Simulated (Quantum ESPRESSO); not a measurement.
# Energy of Mn₃ZnN against its magnetic moment

Mn₃ZnN in the cubic space group Pm3̄m; a = 3.902 Å. The total spin moment was held at a series of values (the cell holds 5 atoms), computed with PBEsol in Quantum ESPRESSO (a plane-wave cutoff of 544 eV and 8 × 8 × 8 k-points). The second plot shows the slope dE/dM, which is the magnetic field needed to hold each moment (1 meV/μB is 17.3 T). Energies count from the state without a moment.

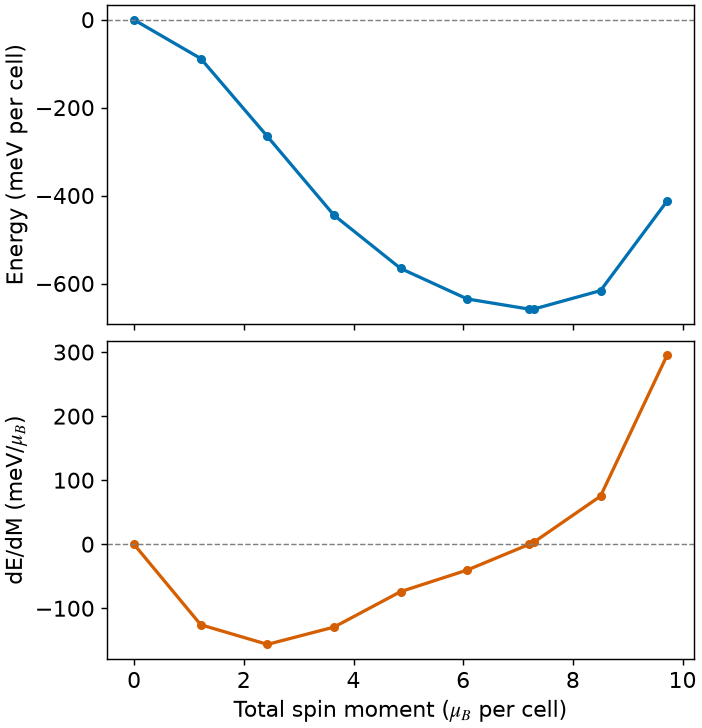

The energy falls as soon as a moment forms, so the state without spin is unstable, as by Stoner's criterion. A run with a free moment settles at 7.20 μB per cell, where the slope vanishes. The lowest point of the curve is 658 meV below the state without spin. Holding 9.72 μB would take about 5100 T, far more than any laboratory magnet gives. Only uniform moments are compared here; antiferromagnetic orders would need separate runs.

Wall times in the study that this comes from, which may hold more runs than are used here (Quantum ESPRESSO's pw.x, SCF, PBEsol, spin-polarised, Mn3ZnN, 5 atoms, k-mesh 8×8×8, cutoff 544.2 eV): 10 runs, 68 to 77 s each, on 2 MPI ranks of Intel Xeon 6975P-C (Granite Rapids), shared host.

[This study's Quantum ESPRESSO runs used version 7.5.]
